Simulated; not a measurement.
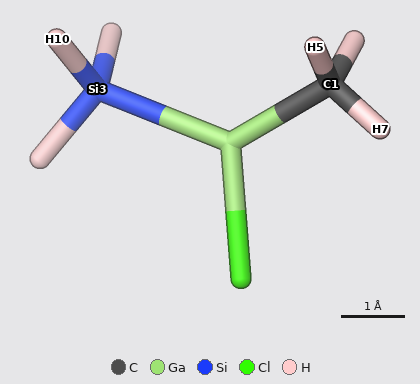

*The structure as given in the input (stick view, seen at a tilt; atoms are numbered from 1 in the order of the input). Sticks mark near contacts.*

**Molecular dynamics, with input and output: CH6ClGaSi (part 1 of 2)**

CH6ClGaSi, SMILES [CH3][Ga]([SiH3])[Cl], computed with UKS BLYP-d4/def2-SVP.

The geometry comes from this level: PBE0-D4/def2-TZVP. Figures and captions count atoms from 1; the log counts them from 0 in places.

**Input**
```yaml
crystal:
  periodic: [false, false, false]
  atoms:
    - {symbol: C, position_ang: [-0.936723, 1.572857, -0.768968]}
    - {symbol: Ga, position_ang: [-0.435141, -0.284737, -0.397066]}
    - {symbol: Si, position_ang: [1.255844, -1.210218, 1.048325]}
    - {symbol: Cl, position_ang: [-1.602155, -1.764733, -1.471944]}
    - {symbol: H, position_ang: [-0.084693, 2.113824, -1.188543]}
    - {symbol: H, position_ang: [-1.222112, 2.078123, 0.157094]}
    - {symbol: H, position_ang: [-1.768376, 1.614445, -1.471884]}
    - {symbol: H, position_ang: [1.266356, -2.694447, 1.000345]}
    - {symbol: H, position_ang: [1.012962, -0.772991, 2.451567]}
    - {symbol: H, position_ang: [2.597037, -0.703323, 0.643974]}
basis:
  gaussian: {orbitals: def2-SVP}
magnetization: {spin_polarized: true, initial_magnetization: 0}
hamiltonian: {xc: {name: BLYP}, dispersion: d4}
md: {timestep: 2 fs, n_steps: 50, ensemble: nvt_langevin, temperature: 1500, initial_velocities: maxwell_boltzmann, friction: 0.01, seed: 63}
```

Launched with:
```bash
dft run in.yaml --threads 4 --pin off --events-out ev --progress --plain --max-ram 10444MiB
```

**The program's output**
```
Functional definition: BLYP
  name "BLYP"
  cite "Becke, Phys. Rev. A 38, 3098 (1988) doi:10.1103/PhysRevA.38.3098"
  cite "Lee, Yang & Parr, Phys. Rev. B 37, 785 (1988) doi:10.1103/PhysRevB.37.785"
  parameter beta = 0.0042
  parameter a = 0.04918
  parameter b = 0.132
  parameter c = 0.2533
  parameter d = 0.349
  exchange = b88_x(beta = beta)
  correlation = lyp_c(a = a, b = b, c = c, d = d)
1252 factors; their error is unknown
mean field evaluation 1: about -73891.2320 eV, gradient 4.8e1 eV
mean field evaluation 2: about -73870.1304 eV, gradient 7.4e1 eV
mean field evaluation 4: about -73901.3171 eV, gradient 4.2e0 eV
mean field evaluation 8: about -73901.3641 eV, gradient 1.1e-1 eV
mean field evaluation 16: about -73901.3641 eV, gradient 4.9e-5 eV
mean field -73901.36412071 eV, -2715.8250392925 hartree, gradient 4.9e-5 eV, S^2 0.000000; 0 other end points of the search recorded, 0 dependent functions left out
the calculation of the forces begins
reference -73901.36448785 eV, -2715.8250527846 hartree; 37, 37 occupied and 75, 75 virtual orbitals, 1252 factors
md step     0: t =     0.00 fs  T =  1350.0 K  F+E_penalty+E_count = -73901.83976516 eV  E_kin = 1.745010 eV  (28 SCF iters)
these checks for a lower state are left out or cut short: starts, cluster_reference, orbital_swaps, neighbouring_geometries, increment
1252 factors; their error is unknown
mean field -73901.09378004 eV, -2715.8151044558 hartree, gradient 7.6e-6 eV, S^2 0.000000; 0 other end points of the search recorded, 0 dependent functions left out
the calculation of the forces begins
reference -73901.09414583 eV, -2715.8151178986 hartree; 37, 37 occupied and 75, 75 virtual orbitals, 1252 factors
md step     1: t =     2.00 fs  T =  1224.0 K  F+E_penalty+E_count = -73901.57086129 eV  E_kin = 1.582132 eV  (29 SCF iters, 7 dispersion substeps)
[... from here on the SCF iterations and repeated set-up lines of each step are left out, up to the last step ...]
md step     2: t =     4.00 fs  T =   972.3 K  F+E_penalty+E_count = -73901.18495590 eV  E_kin = 1.256763 eV  (30 SCF iters, 7 dispersion substeps)
md step     3: t =     6.00 fs  T =   958.0 K  F+E_penalty+E_count = -73901.07483431 eV  E_kin = 1.238310 eV  (30 SCF iters, 7 dispersion substeps)
md step     4: t =     8.00 fs  T =   914.2 K  F+E_penalty+E_count = -73900.94331298 eV  E_kin = 1.181690 eV  (31 SCF iters, 7 dispersion substeps)
md step     5: t =    10.00 fs  T =   908.9 K  F+E_penalty+E_count = -73900.90246455 eV  E_kin = 1.174784 eV  (31 SCF iters, 7 dispersion substeps)
md step     6: t =    12.00 fs  T =  1080.8 K  F+E_penalty+E_count = -73901.09779051 eV  E_kin = 1.397013 eV  (30 SCF iters, 7 dispersion substeps)
md step     7: t =    14.00 fs  T =  1124.0 K  F+E_penalty+E_count = -73901.08924334 eV  E_kin = 1.452875 eV  (30 SCF iters, 7 dispersion substeps)
md step     8: t =    16.00 fs  T =  1177.2 K  F+E_penalty+E_count = -73901.04201757 eV  E_kin = 1.521672 eV  (30 SCF iters, 7 dispersion substeps)
md step     9: t =    18.00 fs  T =  1334.8 K  F+E_penalty+E_count = -73901.07367550 eV  E_kin = 1.725399 eV  (30 SCF iters, 7 dispersion substeps)
md step    10: t =    20.00 fs  T =  1322.8 K  F+E_penalty+E_count = -73901.09068423 eV  E_kin = 1.709808 eV  (30 SCF iters, 7 dispersion substeps)
md step    11: t =    22.00 fs  T =  1464.4 K  F+E_penalty+E_count = -73901.27471253 eV  E_kin = 1.892926 eV  (29 SCF iters, 7 dispersion substeps)
md step    12: t =    24.00 fs  T =  1482.3 K  F+E_penalty+E_count = -73901.30542458 eV  E_kin = 1.915965 eV  (29 SCF iters, 7 dispersion substeps)
md step    13: t =    26.00 fs  T =  1369.5 K  F+E_penalty+E_count = -73901.14422248 eV  E_kin = 1.770257 eV  (30 SCF iters, 7 dispersion substeps)
md step    14: t =    28.00 fs  T =  1169.2 K  F+E_penalty+E_count = -73901.08985107 eV  E_kin = 1.511245 eV  (30 SCF iters, 7 dispersion substeps)
md step    15: t =    30.00 fs  T =  1127.8 K  F+E_penalty+E_count = -73900.85441781 eV  E_kin = 1.457791 eV  (30 SCF iters, 7 dispersion substeps)
md step    16: t =    32.00 fs  T =  1033.7 K  F+E_penalty+E_count = -73900.71314021 eV  E_kin = 1.336158 eV  (29 SCF iters, 7 dispersion substeps)
md step    17: t =    34.00 fs  T =  1365.7 K  F+E_penalty+E_count = -73901.09303979 eV  E_kin = 1.765286 eV  (30 SCF iters, 7 dispersion substeps)
md step    18: t =    36.00 fs  T =  1518.4 K  F+E_penalty+E_count = -73901.21579927 eV  E_kin = 1.962644 eV  (30 SCF iters, 7 dispersion substeps)
md step    19: t =    38.00 fs  T =  1621.3 K  F+E_penalty+E_count = -73901.27903681 eV  E_kin = 2.095729 eV  (28 SCF iters, 7 dispersion substeps)
md step    20: t =    40.00 fs  T =  1861.2 K  F+E_penalty+E_count = -73901.41750586 eV  E_kin = 2.405841 eV  (30 SCF iters, 9 dispersion substeps)
md step    21: t =    42.00 fs  T =  1635.5 K  F+E_penalty+E_count = -73901.20024970 eV  E_kin = 2.114080 eV  (30 SCF iters, 9 dispersion substeps)
md step    22: t =    44.00 fs  T =  1397.9 K  F+E_penalty+E_count = -73901.05287034 eV  E_kin = 1.806967 eV  (30 SCF iters, 9 dispersion substeps)
md step    23: t =    46.00 fs  T =  1204.9 K  F+E_penalty+E_count = -73900.79255277 eV  E_kin = 1.557498 eV  (30 SCF iters, 9 dispersion substeps)
md step    24: t =    48.00 fs  T =  1273.9 K  F+E_penalty+E_count = -73900.78844296 eV  E_kin = 1.646690 eV  (30 SCF iters, 9 dispersion substeps)
md step    25: t =    50.00 fs  T =  1456.2 K  F+E_penalty+E_count = -73901.12731047 eV  E_kin = 1.882346 eV  (29 SCF iters, 9 dispersion substeps)
md step    26: t =    52.00 fs  T =  1626.4 K  F+E_penalty+E_count = -73901.18899513 eV  E_kin = 2.102327 eV  (30 SCF iters, 9 dispersion substeps)
md step    27: t =    54.00 fs  T =  1567.7 K  F+E_penalty+E_count = -73901.03660003 eV  E_kin = 2.026375 eV  (28 SCF iters, 9 dispersion substeps)
md step    28: t =    56.00 fs  T =  1484.1 K  F+E_penalty+E_count = -73900.84534805 eV  E_kin = 1.918343 eV  (30 SCF iters, 9 dispersion substeps)
md step    29: t =    58.00 fs  T =  1201.7 K  F+E_penalty+E_count = -73900.62428527 eV  E_kin = 1.553258 eV  (30 SCF iters, 9 dispersion substeps)
md step    30: t =    60.00 fs  T =  1261.4 K  F+E_penalty+E_count = -73900.78878527 eV  E_kin = 1.630539 eV  (30 SCF iters, 9 dispersion substeps)
md step    31: t =    62.00 fs  T =  1427.3 K  F+E_penalty+E_count = -73900.96199487 eV  E_kin = 1.844877 eV  (31 SCF iters, 9 dispersion substeps)
md step    32: t =    64.00 fs  T =  1344.1 K  F+E_penalty+E_count = -73901.07408450 eV  E_kin = 1.737335 eV  (29 SCF iters, 9 dispersion substeps)
md step    33: t =    66.00 fs  T =  1423.6 K  F+E_penalty+E_count = -73901.18644504 eV  E_kin = 1.840088 eV  (30 SCF iters, 9 dispersion substeps)
md step    34: t =    68.00 fs  T =  1356.8 K  F+E_penalty+E_count = -73901.05687198 eV  E_kin = 1.753818 eV  (29 SCF iters, 9 dispersion substeps)
md step    35: t =    70.00 fs  T =  1235.1 K  F+E_penalty+E_count = -73901.10468895 eV  E_kin = 1.596509 eV  (30 SCF iters, 9 dispersion substeps)
md step    36: t =    72.00 fs  T =  1192.6 K  F+E_penalty+E_count = -73901.07410385 eV  E_kin = 1.541563 eV  (30 SCF iters, 9 dispersion substeps)
md step    37: t =    74.00 fs  T =  1179.4 K  F+E_penalty+E_count = -73900.90825854 eV  E_kin = 1.524462 eV  (31 SCF iters, 9 dispersion substeps)
md step    38: t =    76.00 fs  T =  1307.2 K  F+E_penalty+E_count = -73901.03583407 eV  E_kin = 1.689688 eV  (31 SCF iters, 9 dispersion substeps)
md step    39: t =    78.00 fs  T =   919.7 K  F+E_penalty+E_count = -73900.58993356 eV  E_kin = 1.188842 eV  (31 SCF iters, 9 dispersion substeps)
md step    40: t =    80.00 fs  T =   742.0 K  F+E_penalty+E_count = -73900.43333234 eV  E_kin = 0.959152 eV  (31 SCF iters, 9 dispersion substeps)
md step    41: t =    82.00 fs  T =   903.4 K  F+E_penalty+E_count = -73900.51023441 eV  E_kin = 1.167772 eV  (31 SCF iters, 9 dispersion substeps)
md step    42: t =    84.00 fs  T =  1009.6 K  F+E_penalty+E_count = -73900.72630717 eV  E_kin = 1.305011 eV  (31 SCF iters, 9 dispersion substeps)
md step    43: t =    86.00 fs  T =  1111.2 K  F+E_penalty+E_count = -73900.96004189 eV  E_kin = 1.436279 eV  (29 SCF iters, 9 dispersion substeps)
md step    44: t =    88.00 fs  T =  1137.5 K  F+E_penalty+E_count = -73900.99796155 eV  E_kin = 1.470364 eV  (30 SCF iters, 9 dispersion substeps)
md step    45: t =    90.00 fs  T =  1247.5 K  F+E_penalty+E_count = -73901.07374680 eV  E_kin = 1.612544 eV  (31 SCF iters, 9 dispersion substeps)
md step    46: t =    92.00 fs  T =  1413.9 K  F+E_penalty+E_count = -73901.19666211 eV  E_kin = 1.827665 eV  (31 SCF iters, 9 dispersion substeps)
md step    47: t =    94.00 fs  T =   934.0 K  F+E_penalty+E_count = -73900.84686528 eV  E_kin = 1.207273 eV  (31 SCF iters, 9 dispersion substeps)
md step    48: t =    96.00 fs  T =   933.5 K  F+E_penalty+E_count = -73900.98002141 eV  E_kin = 1.206682 eV  (29 SCF iters, 9 dispersion substeps)
md step    49: t =    98.00 fs  T =   973.7 K  F+E_penalty+E_count = -73901.05022740 eV  E_kin = 1.258632 eV  (29 SCF iters, 9 dispersion substeps)
these checks for a lower state are left out or cut short: starts, cluster_reference, orbital_swaps, neighbouring_geometries, increment
1252 factors; their error is unknown
mean field -73900.39169013 eV, -2715.7893031276 hartree, gradient 1.7e-5 eV, S^2 0.000000; 0 other end points of the search recorded, 0 dependent functions left out
the calculation of the forces begins
reference -73900.39205146 eV, -2715.7893164062 hartree; 37, 37 occupied and 75, 75 virtual orbitals, 1252 factors
1252 factors; their error is unknown
mean field evaluation 416: about -73900.4684 eV, gradient 4.8e-2 eV
mean field -73900.39169013 eV, -2715.7893031276 hartree, gradient 1.6e-5 eV, S^2 0.000000; 1 other end points of the search recorded, 0 dependent functions left out
the calculation of the forces begins
reference -73900.39205146 eV, -2715.7893164062 hartree; 37, 37 occupied and 75, 75 virtual orbitals, 1252 factors
md step    50: t =   100.00 fs  T =   729.0 K  F+E_penalty+E_count = -73900.87313475 eV  E_kin = 0.942349 eV  (31 SCF iters, 9 dispersion substeps)
```

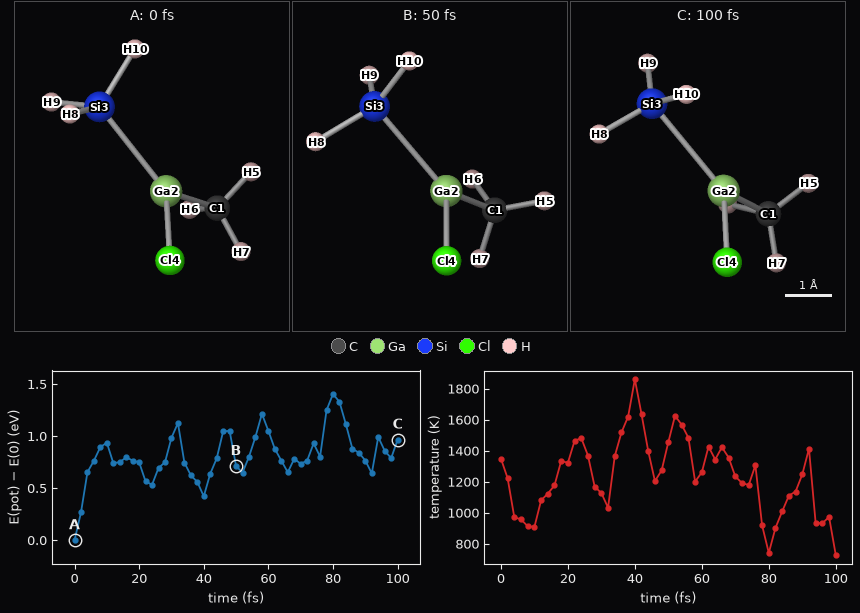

*Frames of the molecular dynamics (ball-and-stick, seen at a tilt) above the curves, on which the letters mark them.*

The trajectory kept here has 51 frames over 100 fs. The temperature starts at 1350 K, ranges from 729 to 1861 K and averages 1197 K over the second half. The potential energy ends 0.967 eV above its first value. After an unweighted best fit of the last frame on the first, the root-mean-square displacement is 0.67 Å, and H10 has moved furthest (1.18 Å).

The run behind this (10 atoms in its input) took 57 s on 4 threads of Intel Xeon Platinum 8581C. The host was shared, and the program was a development build.
